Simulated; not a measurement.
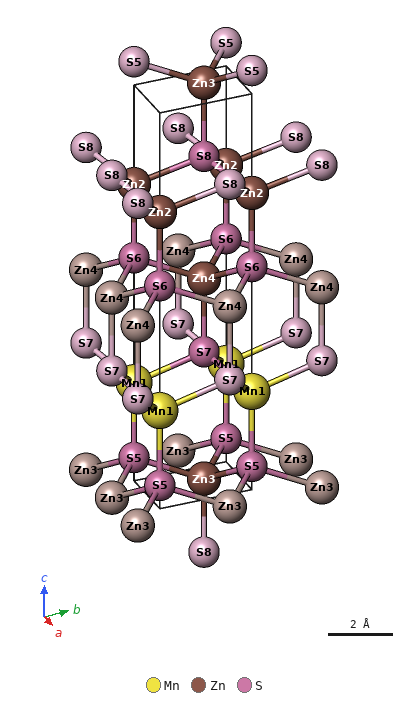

The structure (ball-and-stick view of the cell of the calculation, seen slightly off an axis; neighbours outside the cell are drawn fainter; atoms are numbered from 1 in the order of the input).

# MnZn$_{3}$S$_{4}$ (charge +0.5): single-point calculation

The run: single-point calculation of MnZn$_{3}$S$_{4}$ (8 atoms in the cell, total charge +0.5). Method and program: DFT PBEsol, scalar-relativistic, plane waves, PAW, spin-polarised.

The structure derives from a Materials Project entry. Figures and captions count atoms from 1; the log counts them from 0 in places.

**The input**
```yaml
crystal:
  lattice:
    - [3.8806334572, 0.0, 0.0]
    - [-1.9403167286, 3.3607271567, 0.0]
    - [0.0, 0.0, 12.732541]
  atoms:
    - { symbol: Mn, position: [0.0, 0.0, 0.248005], spin: 4.1 }
    - { symbol: Zn, position: [0.0, 0.0, 0.749478] }
    - { symbol: Zn, position: [0.33333333, 0.66666667, 0.997044], spin: 0.01 }
    - { symbol: Zn, position: [0.33333333, 0.66666667, 0.502485], spin: 0.01 }
    - { symbol: S, position: [0.0, 0.0, 0.058807], spin: 0.03 }
    - { symbol: S, position: [0.0, 0.0, 0.563554], spin: 0.01 }
    - { symbol: S, position: [0.33333333, 0.66666667, 0.317396], spin: 0.1 }
    - { symbol: S, position: [0.33333333, 0.66666667, 0.811233], spin: 0.01 }
magnetization:
  spin_polarized: true
total_charge: 0.5
basis:
  ecutwfc: 420
  fft_grid_basis: typed
kpoints:
  mp_grid: { grid: [9, 9, 2] }
hamiltonian:
  xc: pbesol
  pseudopotentials: { kind: paw }
scf:
  occupations: { method: gaussian, width: 0.05 }
output:
  forces: true
  stress: true
  eigenvalues: true
  bader: true
  write_density: true
  volumetric_format: npy
  populations: true
```

Hardware: 2 threads of Arm Neoverse N1, 98 GiB of memory available, shared host.

Run as:
```bash
dft run input.yaml --threads 2 --pin off --max-ram 4096MiB --backend cpu --events-out ev --progress --plain --runs-dir out
```

**Output**
```
Engine: dft, aarch64-unknown-linux-gnu
Pseudopotentials: kind: paw
Pseudopotential: Mn, paw, valence charge 15, recommended cutoff 420 eV (normal), Mn.paw
Pseudopotential: Zn, paw, valence charge 12, recommended cutoff 420 eV (normal), Zn.paw
Pseudopotential: S, paw, valence charge 6, recommended cutoff 420 eV (normal), S.paw
Functional definition: PBEsol
  exchange = pbesol_x
  correlation = pbesol_c
Crystal: 8 atoms, lattice volume = 166.055 Å³
Basis set: ecut = 420 eV, 3271 PW (Γ), exchange–correlation on 54×54×180 points (8 copies of the dense FFT grid, shifted against one another)
Bands: 48, of which v1, the nominal top of the filled ones, is band 37 counted from 1 (36 counted from 0)
Symmetry: 6 space group operations
Space group: P3m1 (ITA 156), of the structure as read, at distance tolerance 5.5e-5 Å
Magnetic group: BNS 156.49 (UNI 1279), of the structure as read, at distance tolerance 5.5e-5 Å
k-points: 24 of 162 (time reversal used)
Non-local potential: Mn, projectors of the file, l = 0: 3, l = 1: 2, l = 2: 3, l = 3: 1
Non-local potential: Zn, projectors of the file, l = 0: 2, l = 1: 2, l = 2: 3, l = 3: 1
Non-local potential: S, projectors of the file, l = 0: 2, l = 1: 2, l = 2: 2
PAW form: soft (Blöchl's): semilocal exchange-correlation on the pseudo side does not see the compensation charge
PAW frozen core: Mn, regenerated for the run's functional, and the local potential with it (the file was generated under x = pbe(κ = 0.804, μ = 0.2195149727645171), c = pbe(β = 0.06672455060314922))
PAW frozen core: Zn, regenerated for the run's functional, and the local potential with it (the file was generated under x = pbe(κ = 0.804, μ = 0.2195149727645171), c = pbe(β = 0.06672455060314922))
PAW frozen core: S, regenerated for the run's functional, and the local potential with it (the file was generated under x = pbe(κ = 0.804, μ = 0.2195149727645171), c = pbe(β = 0.06672455060314922))
PAW one-centre angular grid: Mn, 590 points (default); XC on 64 Gauss nodes
PAW one-centre angular grid: Zn, 590 points (default); XC on 64 Gauss nodes
PAW one-centre angular grid: S, 110 points (default); XC on 64 Gauss nodes
Initial density: superposition of atomic densities (chi_scale 0.1, normalization cell, long waves kept (reshape's long-wave potential 0.53 eV rms))
Starting moments: Σ|m| = 4.27 μB on 7 of 8 sites
Initial wavefunctions: pseudopotential atomic-orbital guess
Functional: x = pbesol(κ = 0.804, μ = 0.12345679012345678), c = pbesol(β = 0.046)
SCF iter   1: F=—  HF=-17259.347178 eV  |F-HF|=—  |Δ(HF+E_count)|=         —  Δρ=5.43e-2 (↑5.43e-2 ↓5.01e-2)  dr2=3.30e1  dr2_m=5.01e-2  M=4.321 μB ∫|m|=4.322 μB  β_m=0.30  ethr=3.10e-3  ⟨swp⟩=8.0  Hψ=9218  notcnv=0
Mixer restart at iter 1: flushing history
preconditioner: auto → Kerker (q_TF=auto, 2.387 Å⁻¹)  [metal: Δε(μ)=0.015 eV  Ē_g=9.681 eV  σ=0.050 eV  W_gap=0.16  n_scr=50 (ndim 8)  ℏωp=23.5 eV  f_vac=0.009  D(μ)=6.38/eV (n_scr^D=52)]
spin=Collinear: Kerker preconditioning applied to the charge; magnetization (m = ρ↑ − ρ↓) channel mixes plain (no charge-response kernel on spin).
SCF iter   2: F=—  HF=-17258.883039 eV  |F-HF|=—  |Δ(HF+E_count)|=   4.64e-1  Δρ=2.25e-2 (↑2.25e-2 ↓1.66e-2)  dr2=8.19e0  dr2_m=6.23e-2  M=4.545 μB ∫|m|=4.627 μB  β_m=0.36  ethr=3.10e-3  ⟨swp⟩=3.5  Hψ=5088  notcnv=0  defer=245
SCF iter   3: F=—  HF=-17259.187646 eV  |F-HF|=—  |Δ(HF+E_count)|=   3.05e-1  Δρ=1.04e-2 (↑1.04e-2 ↓9.80e-3)  dr2=2.75e0  dr2_m=4.17e-2  M=4.698 μB ∫|m|=4.761 μB  β_m=0.54  ethr=3.10e-3  ⟨swp⟩=2.2  Hψ=3095  notcnv=0  defer=252
SCF iter   4: F=—  HF=-17259.476172 eV  |F-HF|=—  |Δ(HF+E_count)|=   2.89e-1  Δρ=5.71e-3 (↑5.71e-3 ↓5.62e-3)  dr2=4.38e-1  dr2_m=4.79e-3  M=4.641 μB ∫|m|=4.676 μB  β_m=0.77  ethr=3.10e-3  ⟨swp⟩=2.4  Hψ=3028  notcnv=0  defer=244
SCF iter   5: F=—  HF=-17259.568636 eV  |F-HF|=—  |Δ(HF+E_count)|=   9.25e-2  Δρ=5.64e-3 (↑5.64e-3 ↓4.23e-3)  dr2=1.51e-1  dr2_m=1.17e-2  M=4.600 μB ∫|m|=4.667 μB  β_m=0.63  ethr=5.88e-4  ⟨swp⟩=2.7  Hψ=4458  notcnv=0  defer=244
SCF iter   6: F=—  HF=-17259.526558 eV  |F-HF|=—  |Δ(HF+E_count)|=   4.21e-2  Δρ=2.79e-3 (↑2.79e-3 ↓1.72e-3)  dr2=3.34e-2  dr2_m=2.70e-3  M=4.562 μB ∫|m|=4.656 μB  β_m=0.63  ethr=2.02e-4  ⟨swp⟩=2.0  Hψ=4117  notcnv=0  defer=252
SCF iter   7: F=—  HF=-17259.529794 eV  |F-HF|=—  |Δ(HF+E_count)|=   3.24e-3  Δρ=9.78e-4 (↑9.51e-4 ↓9.78e-4)  dr2=1.53e-2  dr2_m=9.04e-5  M=4.557 μB ∫|m|=4.653 μB  β_m=0.71  ethr=4.48e-5  ⟨swp⟩=2.0  Hψ=4146  notcnv=0  defer=252
SCF iter   8: F=—  HF=-17259.533493 eV  |F-HF|=—  |Δ(HF+E_count)|=   3.70e-3  Δρ=7.63e-4 (↑4.63e-4 ↓7.63e-4)  dr2=7.44e-3  dr2_m=4.17e-4  M=4.553 μB ∫|m|=4.648 μB  β_m=0.85  ethr=2.05e-5  ⟨swp⟩=2.6  Hψ=3545  notcnv=0  defer=252
SCF iter   9: F=—  HF=-17259.533619 eV  |F-HF|=—  |Δ(HF+E_count)|=   1.26e-4  Δρ=4.15e-4 (↑3.01e-4 ↓4.15e-4)  dr2=2.36e-3  dr2_m=8.68e-5  M=4.550 μB ∫|m|=4.645 μB  β_m=0.82  ethr=9.99e-6  ⟨swp⟩=2.1  Hψ=3713  notcnv=0  defer=252
SCF iter  10: F=—  HF=-17259.533572 eV  |F-HF|=—  |Δ(HF+E_count)|=   4.64e-5  Δρ=2.87e-4 (↑2.82e-4 ↓2.87e-4)  dr2=9.62e-4  dr2_m=4.53e-5  M=4.548 μB ∫|m|=4.642 μB  β_m=0.71  ethr=3.17e-6  ⟨swp⟩=2.0  Hψ=3017  notcnv=0  defer=252
SCF iter  11: F=—  HF=-17259.533396 eV  |F-HF|=—  |Δ(HF+E_count)|=   1.76e-4  Δρ=1.27e-4 (↑1.27e-4 ↓9.51e-5)  dr2=2.86e-4  dr2_m=2.22e-6  M=4.547 μB ∫|m|=4.641 μB  β_m=0.85  ethr=1.29e-6  ⟨swp⟩=2.1  Hψ=3161  notcnv=0  defer=252
SCF iter  12: F=—  HF=-17259.533428 eV  |F-HF|=—  |Δ(HF+E_count)|=   3.17e-5  Δρ=4.62e-5 (↑4.62e-5 ↓4.29e-5)  dr2=4.69e-5  dr2_m=2.55e-7  M=4.545 μB ∫|m|=4.639 μB  β_m=0.93  ethr=3.84e-7  ⟨swp⟩=2.5  Hψ=3475  notcnv=0  defer=252
SCF iter  13: F=—  HF=-17259.533468 eV  |F-HF|=—  |Δ(HF+E_count)|=   3.97e-5  Δρ=4.62e-5 (↑4.62e-5 ↓2.35e-5)  dr2=3.38e-5  dr2_m=3.33e-7  M=4.545 μB ∫|m|=4.639 μB  β_m=0.96  ethr=6.30e-8  ⟨swp⟩=2.4  Hψ=3454  notcnv=0  defer=252
SCF iter  14: F=—  HF=-17259.533469 eV  |F-HF|=—  |Δ(HF+E_count)|=   8.94e-7  Δρ=5.76e-5 (↑5.76e-5 ↓2.89e-5)  dr2=2.05e-5  dr2_m=6.45e-7  M=4.545 μB ∫|m|=4.639 μB  β_m=0.74  ethr=4.54e-8  ⟨swp⟩=2.0  Hψ=3787  notcnv=0  defer=252
SCF iter  15: F=—  HF=-17259.533467 eV  |F-HF|=—  |Δ(HF+E_count)|=   2.12e-6  Δρ=3.12e-5 (↑3.12e-5 ↓1.24e-5)  dr2=8.98e-6  dr2_m=2.45e-7  M=4.545 μB ∫|m|=4.639 μB  β_m=0.84  ethr=2.75e-8  ⟨swp⟩=2.1  Hψ=3018  notcnv=0  defer=252
SCF iter  16: F=—  HF=-17259.533467 eV  |F-HF|=—  |Δ(HF+E_count)|=   2.51e-7  Δρ=2.61e-5 (↑2.61e-5 ↓2.10e-5)  dr2=5.52e-6  dr2_m=5.24e-8  M=4.545 μB ∫|m|=4.639 μB  β_m=0.61  ethr=1.21e-8  ⟨swp⟩=2.0  Hψ=3726  notcnv=0  defer=252
SCF iter  17: F=—  HF=-17259.533465 eV  |F-HF|=—  |Δ(HF+E_count)|=   1.55e-6  Δρ=6.15e-6 (↑6.15e-6 ↓5.83e-6)  dr2=9.02e-7  dr2_m=1.54e-9  M=4.545 μB ∫|m|=4.639 μB  β_m=0.63  ethr=7.41e-9  ⟨swp⟩=2.0  Hψ=3060  notcnv=0  defer=252
SCF iter  18: F=—  HF=-17259.533465 eV  |F-HF|=—  |Δ(HF+E_count)|=   7.06e-9  Δρ=4.66e-6 (↑4.55e-6 ↓4.66e-6)  dr2=2.31e-7  dr2_m=7.37e-10  M=4.545 μB ∫|m|=4.639 μB  β_m=0.57  ethr=1.21e-9  ⟨swp⟩=2.1  Hψ=3540  notcnv=0  defer=252
SCF iter  19: F=—  HF=-17259.533465 eV  |F-HF|=—  |Δ(HF+E_count)|=   4.25e-8  Δρ=2.38e-6 (↑2.38e-6 ↓2.05e-6)  dr2=5.83e-8  dr2_m=6.79e-10  M=4.545 μB ∫|m|=4.639 μB  β_m=0.58  ethr=3.10e-10  ⟨swp⟩=2.0  Hψ=3627  notcnv=0  defer=252
SCF iter  20: F=-17259.533465 eV  HF=-17259.533465 eV  |F-HF|=2.80e-8  |Δ(HF+E_count)|=   3.53e-8  Δρ=1.77e-6 (↑1.77e-6 ↓1.33e-6)  dr2=4.75e-8  dr2_m=8.35e-10  M=4.545 μB ∫|m|=4.639 μB  ethr=7.82e-11  ⟨swp⟩=9.4  Hψ=10730  notcnv=0
SCF 1 converged in 20 iterations: F = -17259.533465 eV  dr2 = 4.75e-8
  greatest PAW one-centre occupation: 1.002 electrons in one spin orbital (limit 2), on the Mn atom at site 0 (counted from 0), in its partial waves of l = 1
```

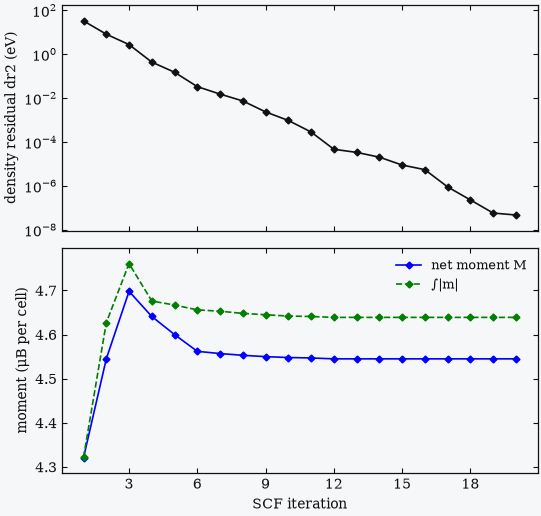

Convergence of the self-consistent field: density residual dr2 and magnetic moment against the SCF iteration. The residual falls at every step. The net moment goes from 4.3 to 4.5 μB per cell.

```
SCF converged after 20 iterations
Magnetization: 4.5451 μB (39.5225 up, 34.9775 down)
Absolute magnetization: 4.6410 μB (∫|ρ↑−ρ↓|, with the PAW one-centre terms)
Spin contamination: 0.1325 ħ² per cell (⟨S²⟩ above its minimum at these occupations)
Per-site moments (μB) at R_I (Å): [(3.935600394157268, 0.9934646292726057), (-0.001019245626647895, 0.9765050430646499), (0.009411947706864352, 0.9759115474972878), (0.006691168559525589, 0.9721194784739623), (0.016830582541485693, 0.9794766124483966), (-0.00815504819120305, 0.9765050430646499), (0.0037950196212083146, 0.9721194784739623), (-0.005209616757764928, 0.9759115474972878)]
Free energy (F): -17259.533465 eV
Harris-Foulkes:  -17259.533465 eV  (|F-HF|=2.80e-8)
Internal energy: -17259.531070 eV  (E = F + TS)
E sigma→0 (E₀):  -17259.532268 eV
Entropy (-TS):   -0.002396 eV (-0.299 meV/atom)
Fermi energy:    5.465795 eV
--- Per-component energies (eV) ---
  E_band       = -376.230175
  E_kinetic    = 1108.057378
  E_local      = -9035.917287  (includes V_loc(G=0)·N_el)
  E_nonlocal   = 2210.747247
  E_hartree    = 3746.926322
  E_xc         = -893.951221
  E_vxc        = -638.506237  (∫ρ·V_xc dr)
  E_paw        = -8985.357770  (= ΣΔE_a)
  E_vpaw       = -1514.463638  (= ΣTr[D̂ρ^β])
  E_aug_tail   = -0.001060  (compensation charges beyond the density's cutoff)
  E_ewald      = -5412.844191
  E_core_change = 2.809512  (= ΣΔE_core)
  E_smearing   = -0.002396  (= −TS)
  E_closure    = 0.000000  (closes the sum)
  E_deformation_potential = 5.935779  (in the stress; not in F)
  Σ components = -17259.533465   (vs F -17259.533465, Δ=0.00e0)
--- Forces (eV/Å), atoms counted from 1 ---
  atom   1  Mn    -0.00000000    -0.00000000    -0.18024683
  atom   2  Zn     0.00000000    -0.00000000     0.13637319
  atom   3  Zn     0.00000000     0.00000000    -0.22273097
  atom   4  Zn     0.00000000     0.00000000     0.51613208
  atom   5  S      0.00000000    -0.00000000     0.43422783
  atom   6  S      0.00000000    -0.00000000    -0.24834200
  atom   7  S      0.00000000     0.00000000    -0.45844128
  atom   8  S      0.00000000     0.00000000     0.02304126
  max |Σ_I F_I| component: 1.33e-5 eV/Å
--- Stress (GPa, compression-positive) ---
       -4.430238      -0.000000      -0.000000
        0.000000      -4.430238       0.000000
       -0.000000       0.000000      -4.267668
  P = ⅓ Tr σ = -4.3760 GPa (-43.760 kbar)
--- Band table (eV; the first three rows and the last of 48) ---
  k-point 0 ↑: bands = ["-75.5943", "-44.4805", "-44.4805", "-44.3848", "-7.5499", "-7.0858", "-6.9079", "-6.4442", "-0.6812", "-0.6579", "-0.6579", "-0.6332", "-0.6332", "-0.5623", "-0.4078", "-0.4078", "-0.2857", "-0.2857", "-0.2266", "-0.2266", "-0.2130", "0.0047", "0.0047", "0.4477", "1.4664", "1.5283", "1.5283", "2.8554", "2.9388", "2.9388", "3.8420", "4.8250", "4.8250", "5.1253", "5.1253", "5.4681", "5.4681", "5.8562", "6.1344", "6.1344", "7.4739", "8.6852", "8.8064", "9.2469", "11.8615", "11.9136", "11.9136", "12.2001"]
  k-point 1 ↑: bands = ["-75.5943", "-44.4805", "-44.4805", "-44.3848", "-7.5339", "-7.1729", "-6.7986", "-6.4829", "-0.6579", "-0.6579", "-0.6562", "-0.6332", "-0.6332", "-0.5647", "-0.4076", "-0.4076", "-0.3176", "-0.2861", "-0.2861", "-0.2263", "-0.2263", "0.0046", "0.0046", "0.6571", "1.3738", "1.5283", "1.5283", "2.5738", "2.9387", "2.9387", "4.5077", "4.8807", "4.8807", "5.0186", "5.0186", "5.1740", "5.5368", "5.5368", "6.1166", "6.1166", "8.2095", "8.4683", "8.7278", "9.0459", "11.6357", "11.9548", "11.9548", "12.0101"]
  k-point 2 ↑: bands = ["-75.5943", "-44.4808", "-44.4806", "-44.3847", "-7.4837", "-7.0227", "-6.8444", "-6.3991", "-0.6709", "-0.6526", "-0.6388", "-0.6324", "-0.6156", "-0.5459", "-0.4096", "-0.3920", "-0.3081", "-0.2844", "-0.2601", "-0.2231", "-0.1625", "-0.0059", "0.0055", "0.5654", "1.4147", "1.5167", "1.5631", "2.7416", "2.9324", "3.0186", "3.7437", "4.2500", "4.6544", "4.7055", "4.8850", "4.9827", "5.3410", "5.5973", "5.8058", "6.0215", "8.1345", "9.2202", "9.3326", "9.7060", "11.3609", "11.5144", "11.7045", "12.1413"]
  k-point 23 ↓: bands = ["-71.1755", "-40.1415", "-40.1406", "-40.0409", "-6.7426", "-6.3124", "-6.1915", "-6.0639", "-0.5565", "-0.5250", "-0.4523", "-0.4435", "-0.4361", "-0.3713", "-0.2953", "-0.2730", "-0.2460", "-0.2133", "-0.1232", "-0.0523", "-0.0200", "0.0978", "0.2047", "0.9743", "1.0599", "1.3325", "1.7981", "1.9113", "2.2194", "2.8421", "3.2721", "3.3424", "3.4432", "3.8898", "4.0192", "6.3584", "6.9969", "7.2702", "7.3890", "7.6920", "10.5645", "10.5902", "10.8248", "10.9177", "11.0206", "12.0628", "12.6221", "12.9384"]
--- Löwdin populations: 8 sites ---
  site symbol       q [e]    m [muB]
     0     Mn     13.9381     4.3186
     1     Zn     10.7230     0.0003
     2     Zn     10.7238     0.0064
     3     Zn     10.7232     0.0045
     4      S      6.9257     0.0622
     5      S      6.9973    -0.0143
     6      S      6.7568     0.0814
     7      S      6.9935    -0.0099
  spilling = 0.009646 (of n_electrons = 74.500000)
--- Bader charges: 8 sites ---
  site symbol  charge [e]  shift [e]    m [muB]
     0     Mn      1.1893     0.0009     4.2775
     1     Zn      0.8967     0.0019     0.0007
     2     Zn      0.8959     0.0018     0.0197
     3     Zn      0.8909     0.0020     0.0161
     4      S     -0.8592     0.0011     0.0764
     5      S     -0.7995     0.0020    -0.0077
     6      S     -0.9196     0.0001     0.1683
     7      S     -0.7945     0.0019    -0.0060
  estimated error of the sums over rays = 3.7e-4 e
```

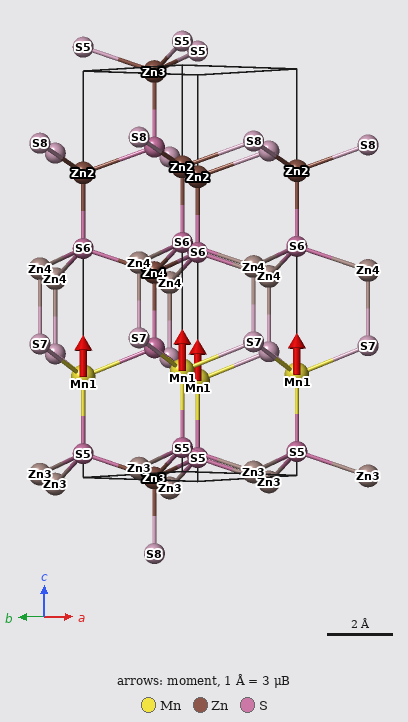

Magnetic moments of the sites as red arrows (ball-and-stick view of the cell of the calculation, seen at an oblique angle; neighbours outside the cell are drawn fainter; atoms are numbered from 1 in the order of the input); small moments hardly show. The run is collinear, so the axis drawn is arbitrary. Site moments: Mn1 (3.94 μB). They are counted near the atoms and needn't add up to the moment of the cell.

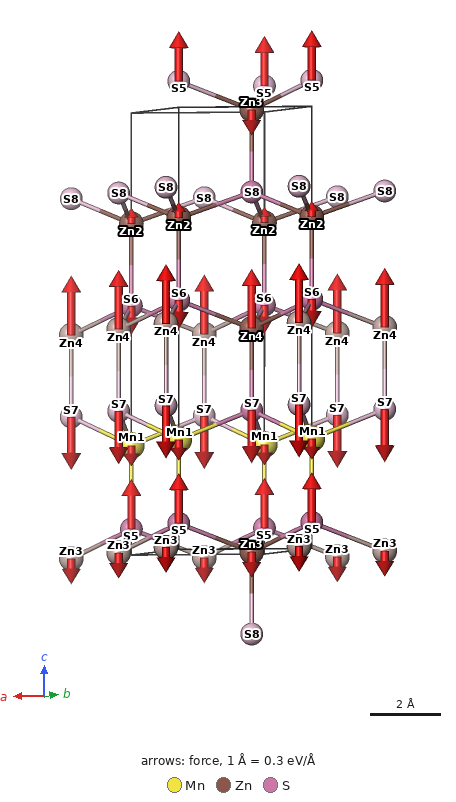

Forces on the atoms as red arrows (ball-and-stick view of the cell of the calculation, seen at an oblique angle; neighbours outside the cell are drawn fainter; atoms are numbered from 1 in the order of the input); the smallest are left out. The largest act on Zn4 (0.52 eV/Å); S7 (0.46 eV/Å); S5 (0.43 eV/Å); S6 (0.25 eV/Å), among others. The geometry is not a stationary point of this energy.

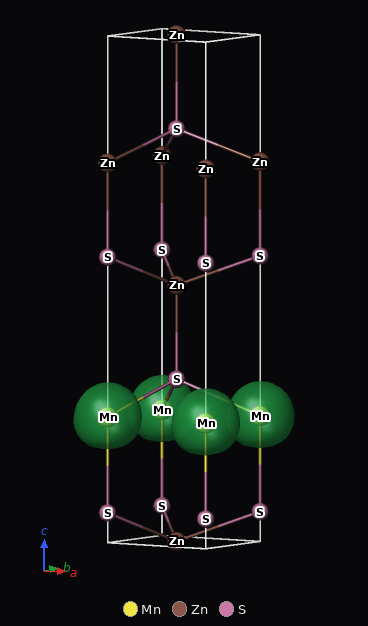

Isosurfaces of the spin density at +0.3 (green) and −0.3 e/Å³ (red), seen at an oblique angle. Sticks mark near contacts. The outline is the cell set on symmetry axes. The cell of the calculation (8 atoms) carries 4.5 μB net. Only one sign reaches the isovalue. The fields are those of the smooth PAW valence density.

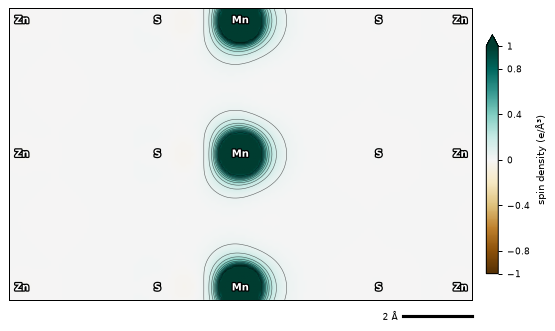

Magnetisation density (up minus down) on the (11̄0) plane of the conventional cell. The cell of the calculation (8 atoms) carries 4.5 μB net.

**Key numbers**

| quantity | value |
| --- | --- |
| outcome | converged |
| space group (tolerance 0.01 Å) | P3m1 (156) |
| electrons treated | 74.500 |
| free energy | −17259.5335 eV |
| Fermi energy | 5.466 eV |
| gap on the k-point mesh | none (metallic) |
| net moment of the cell | 4.55 μB |
| integrated absolute moment | 4.64 μB |
| pressure | −4.38 GPa |
| largest force (length of the vector) | 0.516 eV/Å |
| wall time | 2.3 min (CPU time 4.6 min) |
| peak memory | 0.61 GiB |
